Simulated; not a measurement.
# Light absorbed by a sheet of ZnCl₂

A sheet of ZnCl₂, a = 3.599 Å and b = 3.601 Å in the plane at 60.1°. Its cell was built from a single layer of CdCl₂, with all Cd replaced by Zn. The program computed the response with PBE, for independent particles, on a mesh of 24 × 24 × 1 k-points, with Gaussian lines of 0.25 eV full width. The curve is for a free sheet in a vacuum, with light falling on it at a right angle.

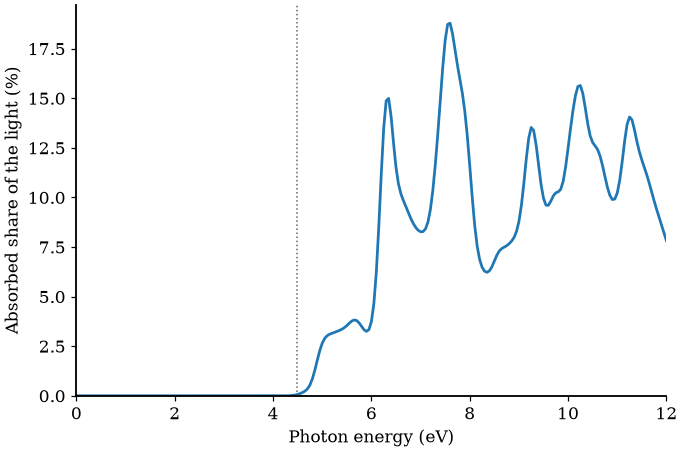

The dotted line marks the smallest vertical gap on the mesh, 4.48 eV. In the range drawn absorption is strongest at 7.6 eV, where the sheet takes up 18.8 % of the light. The first maximum lies at 5.7 eV with 3.8 %. At 5 eV it absorbs 2.7 %.

The attraction between electron and hole, which binds excitons especially strongly in sheets, is left out. Local fields are left out too. PBE as a rule gives too small a gap, which the missing attraction, strong in sheets, offsets in part. Whether the sheet is stable in this form isn't tested.

Run time: 71 s on 4 threads of Arm Neoverse V2, shared host (SCF and optical response, PBE, ZnCl2, 3 atoms, k-mesh 7×7×1, cutoff 420 eV, dense mesh 24×24×1).
